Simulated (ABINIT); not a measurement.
## Quasiparticle gap of AlAs (F-43m) in ABINIT

Aim: the G0W0 gap of AlAs (F-43m) on LDA, step by step.

Calculated with ABINIT 10.8.3; LDA and many-body steps on it, plane waves.

**What was measured.**

- Gap 3.018 eV: lowest direct gap at Gamma; earlier measurement quoted from literature, technique not stated; 300 K; bulk crystal (pure AlAs, literature value used as model input) (quoted in “Simultaneous Measurement of Mid-Infrared Refractive Indices in Thin-Film Heterostructures: Methodology and Results for GaAs/AlGaAs”, 2023, arxiv:2301.08293).

## (1) The starting structure

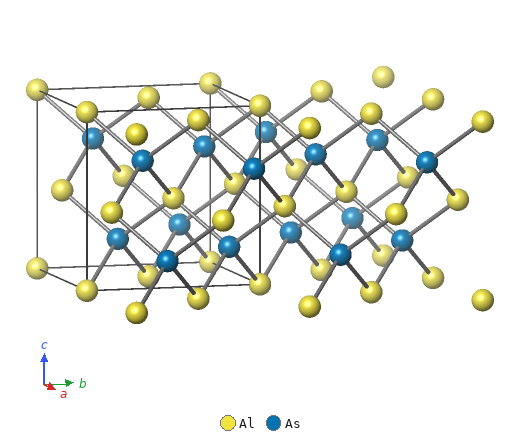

Start, viewed slightly off an axis; aluminium yellow, arsenic blue. 2×2×1 cells are drawn. This picture shows the conventional cell, with its axes. Bonds to atoms that aren't drawn are left out. Some periodic images of atoms are drawn too.

Structure file:

```cif
data_structure
_symmetry_space_group_name_H-M 'P 1'
_symmetry_Int_Tables_number 1
_cell_length_a 4.0028
_cell_length_b 4.0028
_cell_length_c 4.0028
_cell_angle_alpha 60.000
_cell_angle_beta 60.000
_cell_angle_gamma 60.000
_cell_volume 45.35
loop_
_atom_site_label
_atom_site_type_symbol
_atom_site_fract_x
_atom_site_fract_y
_atom_site_fract_z
_atom_site_occupancy
Al1 Al 0.00000 0.00000 0.00000 1
As2 As 0.25000 0.25000 0.25000 1
```

The cell and positions come from the Crystallography Open Database and are kept as given unless a step says otherwise.

## (2) Ground state

This step: ABINIT 10.8.3; DFT, LDA, plane waves, norm-conserving pseudopotentials.

The ground-state density comes first.

File run.abi:

```
acell 3*1.0 Angstrom
rprim 
  0.000000000000 2.830400000000 2.830400000000
  2.830400000000 0.000000000000 2.830400000000
  2.830400000000 2.830400000000 -0.000000000000
ntypat 2
znucl 13 33
natom 2
typat 1 2
xred 
  0.000000000000 0.000000000000 0.000000000000
  0.250000000000 0.250000000000 0.250000000000
pp_dirpath "pseudos"
pseudos "Al.upf, As.upf"
ecut 34
ngkpt 6 6 6
nshiftk 1
shiftk 0 0 0
kptopt 1
chksymbreak 0
nband 14
occopt 1
tolvrs 1e-10
nstep 60
prtwf 0
optforces 0
optstress 0
indata_prefix "in"
outdata_prefix "out"
tmpdata_prefix "tmp"
```

Launch:

```sh
OMP_NUM_THREADS=1 mpirun -n 4 abinit run.abi > log
```

Numbers of over 12 decimals in the logs are rounded to 6 here.

What it wrote:

```text
.Version 10.8.3 of ABINIT. v10.8.2 released Aug 2026.

 Symmetries : space group F-4 3 m (#216); Bravais cF (face-center cubic)
================================================================================
 Values of the parameters that define the memory need of the present run
     intxc =       0    ionmov =       0      iscf =       7    lmnmax =       6
     lnmax =       6     mgfft =      40  mpssoang =       3    mqgrid =    3001
     natom =       2  nloc_mem =       1    nspden =       1   nspinor =       1
    nsppol =       1      nsym =      24    n1xccc =    2501    ntypat =       2
    occopt =       1   xclevel =       1
-    mband =          14        mffmem =           1         mkmem =           4
       mpw =        2909          nfft =       64000          nkpt =          16
================================================================================
  Rough estimation (10% accuracy) of disk space for files :
================================================================================

--------------------------------------------------------------------------------
------------- Echo of variables that govern the present computation ------------
--------------------------------------------------------------------------------
 -outvars: echo values of preprocessed input variables --------
            acell      1.8897261259E+00  1.8897261259E+00  1.8897261259E+00 Bohr

      chksymbreak           0
             ecut      3.40000000E+01 Hartree
-          fftalg         312

              ixc       -1012
              kpt      0.00000000E+00  0.00000000E+00  0.00000000E+00
                       1.66666667E-01  0.00000000E+00  0.00000000E+00
                       3.33333333E-01  0.00000000E+00  0.00000000E+00
                       5.00000000E-01  0.00000000E+00  0.00000000E+00
                       1.66666667E-01  1.66666667E-01  0.00000000E+00
                       3.33333333E-01  1.66666667E-01  0.00000000E+00
                       5.00000000E-01  1.66666667E-01  0.00000000E+00
                      -3.33333333E-01  1.66666667E-01  0.00000000E+00
                      -1.66666667E-01  1.66666667E-01  0.00000000E+00
   [... 5 further rows ...]
                      -3.33333333E-01  3.33333333E-01  1.66666667E-01
                      -3.33333333E-01  5.00000000E-01  1.66666667E-01
         kptrlatt        6    0    0      0    6    0      0    0    6
          kptrlen      4.53850618E+01
P           mkmem           4
            natom           2
            nband          14
            ngfft          40      40      40
             nkpt          16
            nstep          60
             nsym          24
           ntypat           2
              occ      2.000000  2.000000  2.000000  2.000000  2.000000  2.000000
                       2.000000  2.000000  2.000000  0.000000  0.000000  0.000000
                       0.000000  0.000000
        optforces           0
        optstress           0
            prtwf           0
            rprim      0.0000000000E+00  2.8304000000E+00  2.8304000000E+00
[...]
spgroup         216

           tolvrs      1.00000000E-10

             xred      0.0000000000E+00  0.0000000000E+00  0.0000000000E+00
[...]
znucl       13.00000   33.00000

================================================================================

 chkinp: Checking input parameters for consistency.

================================================================================
== DATASET  1 ==================================================================
-   mpi_nproc: 4, omp_nthreads: 1 (-1 if OMP is not activated)

--- !DatasetInfo
iteration_state: {dtset: 1, }
dimensions: {natom: 2, nkpt: 16, mband: 14, nsppol: 1, nspinor: 1, nspden: 1, mpw: 2909, }
cutoff_energies: {ecut:  34.0, pawecutdg:  -1.0, }
electrons: {nelect:   1.80000000E+01, charge:   0.00000000E+00, occopt:   1.00000000E+00, tsmear:   1.00000000E-02, }

 Real(R)+Recip(G) space primitive vectors, cartesian coordinates (Bohr,Bohr^-1):
 R(1)=  0.0000000  5.3486808  5.3486808  G(1)= -0.0934810  0.0934810  0.0934810
 R(2)=  5.3486808  0.0000000  5.3486808  G(2)=  0.0934810 -0.0934810  0.0934810
 R(3)=  5.3486808  5.3486808  0.0000000  G(3)=  0.0934810  0.0934810 -0.0934810
 Unit cell volume ucvol=  3.0603426E+02 bohr^3
 Angles (23,13,12)=  6.00000000E+01  6.00000000E+01  6.00000000E+01 degrees

 getcut: wavevector=  0.0000  0.0000  0.0000  ngfft=  40  40  40
         ecut(hartree)=     34.000   => boxcut(ratio)=   2.01462

--- Pseudopotential description ------------------------------------------------
- Al Generated using ONCVPSP code by D. R. Hamann
- 13.00000   3.00000  180309                  znucl, zion, pspdat
12 -1012 2 -1 1854                            pspcod,pspxc,lmax,lloc,mmax
     nproj     2     2     2
  pspatm : epsatm=    0.57439143
         --- l  ekb(1:nproj) -->
[...]
pspatm: atomic psp has been read  and splines computed

- As Generated using ONCVPSP code by D. R. Hamann
- 33.00000  15.00000  180309                  znucl, zion, pspdat
12 -1012 2 -1 1326                            pspcod,pspxc,lmax,lloc,mmax
     nproj     2     2     2
  pspatm : epsatm=   28.05037194
         --- l  ekb(1:nproj) -->
[...]
2   -9.901684   -4.018623
 pspatm: atomic psp has been read  and splines computed

   5.15245741E+02                                ecore*ucvol(ha*bohr**3)
--------------------------------------------------------------------------------

_setup2: Arith. and geom. avg. npw (full set) are    2900.005    2899.988

================================================================================

--- !BeginCycle
iteration_state: {dtset: 1, }
solver: {iscf: 7, nstep: 60, nline: 4, wfoptalg: 0, }
tolerances: {tolvrs: 1.00E-10, }

     iter   Etot(hartree)      deltaE(h)  residm     vres2
 ETOT  1  -107.46170568116    -1.075E+02 1.423E+00 2.177E+01
 ETOT  2  -108.35627685261    -8.946E-01 5.245E-02 3.720E+01
 ETOT  3  -108.36269989926    -6.423E-03 8.683E-03 6.991E+00
 ETOT  4  -108.36414795227    -1.448E-03 4.280E-03 2.029E-02
 ETOT  5  -108.36415183941    -3.887E-06 3.374E-03 2.601E-03
 ETOT  6  -108.36415220582    -3.664E-07 1.154E-03 6.093E-04
 ETOT  7  -108.36415231861    -1.128E-07 1.252E-03 8.411E-06
 ETOT  8  -108.36415232017    -1.560E-09 2.823E-04 3.489E-08
 ETOT  9  -108.36415232018    -1.322E-11 2.588E-04 1.782E-10
 ETOT 10  -108.36415232018     1.847E-12 5.482E-05 4.197E-13

 At SCF step   10       vres2   =  4.20E-13 < tolvrs=  1.00E-10 =>converged.

--- !ResultsGS
iteration_state: {dtset: 1, }
comment   : Summary of ground state results
lattice_vectors:
- [  0.0000000,   5.3486808,   5.3486808, ]
- [  5.3486808,   0.0000000,   5.3486808, ]
- [  5.3486808,   5.3486808,  -0.0000000, ]
lattice_lengths: [   7.56418,    7.56418,    7.56418, ]
lattice_angles: [ 60.000,  60.000,  60.000, ] # degrees, (23, 13, 12)
lattice_volume:   3.0603426E+02
convergence: {deltae:  1.847E-12, res2:  4.197E-13, residm:  5.482E-05, diffor:  0.000E+00, }
etotal    :  -1.08364152E+02
entropy   :   0.00000000E+00
fermie    :   1.36295806E-01
cartesian_stress_tensor: null
pressure_GPa: null
xred      :
- [  0.0000E+00,   0.0000E+00,   0.0000E+00, Al]
- [  2.5000E-01,   2.5000E-01,   2.5000E-01, As]
cartesian_forces: null
force_length_stats: {min: null, max: null, mean: null, }

 Integrated electronic density in atomic spheres:
 ------------------------------------------------
 Atom  Sphere_radius  Integrated_density
    1        2.00000          0.89766213
    2        2.00000         12.43672547
================================================================================

 ----iterations are completed or convergence reached----

 Mean square residual over all n,k,spin=   37.836E-08; max=  54.819E-06
 reduced coordinates (array xred) for    2 atoms
       0.000000000000      0.000000000000      0.000000000000
       0.250000000000      0.250000000000      0.250000000000
 rms dE/dt=  0.0000E+00; max dE/dt=  0.0000E+00; dE/dt below (all hartree)
    1       0.000000000000      0.000000000000      0.000000000000
    2       0.000000000000      0.000000000000      0.000000000000

 cartesian coordinates (angstrom) at end:
    1      0.000000     0.000000     0.000000
    2      1.415200     1.415200     1.415200
 length scales=  1.889726125908  1.889726125908  1.889726125908 bohr
              =  1.000000000000  1.000000000000  1.000000000000 angstroms
 prteigrs : about to open file out_EIG
 Fermi (or HOMO) energy (hartree) =   0.13630   Average Vxc (hartree)=  -0.35131
 Eigenvalues (hartree) for nkpt=  16  k points:
 kpt#   1, nband= 14, wtk=  0.00463, kpt=  0.0000  0.0000  0.0000 (reduced coord)
  -1.13540   -1.13540   -1.13540   -1.13497   -1.13497   -0.30167    0.13630    0.13630
   0.13630    0.20372    0.29299    0.29299    0.29299    0.45382
 prteigrs : prtvol=0 or 1, do not print more k-points.

--- !EnergyTerms
iteration_state     : {dtset: 1, }
comment             : Components of total free energy in Hartree
kinetic             :  7.68045995159480E+01
hartree             :  3.74650109435325E+01
xc                  : -2.44878598187595E+01
Ewald energy        : -5.35193629854688E+01
psp_core            :  1.68362112340725E+00
local_psp           : -9.59838251924777E+01
non_local_psp       : -5.03263359063583E+01
total_energy        : -1.08364152320177E+02
total_energy_eV     : -2.94873880400264E+03
band_energy         : -1.16408671593744E+01

== END DATASET(S) ==============================================================
================================================================================

 -outvars: echo values of variables after computation  --------
           etotal     -1.0836415232E+02
            nband          14
             nkpt          16
          spgroup         216
 [... the other variables as echoed above ...]

 Calculation completed.
```

It took 12 s on 4 MPI ranks of Arm Neoverse N1, shared host; peak memory 0.28 GiB.

Numbers from this step:

| Property | Result |
| --- | --- |
| total energy | -2948.7388 eV |
| gap | 1.351 eV |
| k of the valence top | 0, 0, 0 |
| k of the conduction bottom | 0.5, 0.5, 0 |
| least direct gap | 1.835 eV |

The gap is indirect, with the least direct gap 0.48 eV higher.

(Continued in part 2 of 3.)

[Paths, hosts, dates, memory and timing lines, banners, echoed tables and standing remarks are left out of the program output.]

[Logs are printed without paths, hosts, clocks, repeated set-up lines and the standing remarks that a program may print on its own settings, such as how far it seeks lower states.]

[Runs of the session that timed out or met a known fault of the program may be left out.]

[Hosts, paths, dates, database ids (printed as entryN), source tags and the programs' standing remarks are cut or masked in the printed files.]

[G0W0 gaps are taken among the corrected bands and points alone; a level outside them can change the order at an edge.]

[Where the unnamed code stands beside ABINIT at settings called matched, ABINIT's density can come from a denser mesh and the files from another edition; pairs whose starting gaps differed by over 0.03 eV were left out, so agreement reads better than it is.]
